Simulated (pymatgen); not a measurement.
# One pattern, three candidates

The powder pattern below belongs to one of these crystals of the fluorite type: SrF₂ (a = 5.80 Å), CaF₂ (a = 5.46 Å) or BaF₂ (a = 6.20 Å). It was simulated for X-rays of 1.39222 Å. Which one?

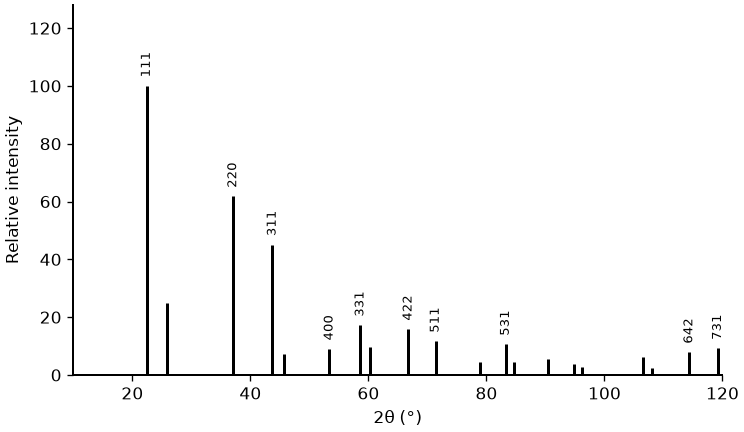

**Answer.** (311) stands at 2θ = 43.72°, so d = 1.3922 / (2 sin 21.860°) = 1.870 Å and a = d√11 = 6.20 Å. That is BaF₂.

Run time: 2.8 s on 1 thread of Arm Neoverse N1, shared host (pymatgen, X-ray powder pattern, BaF2).
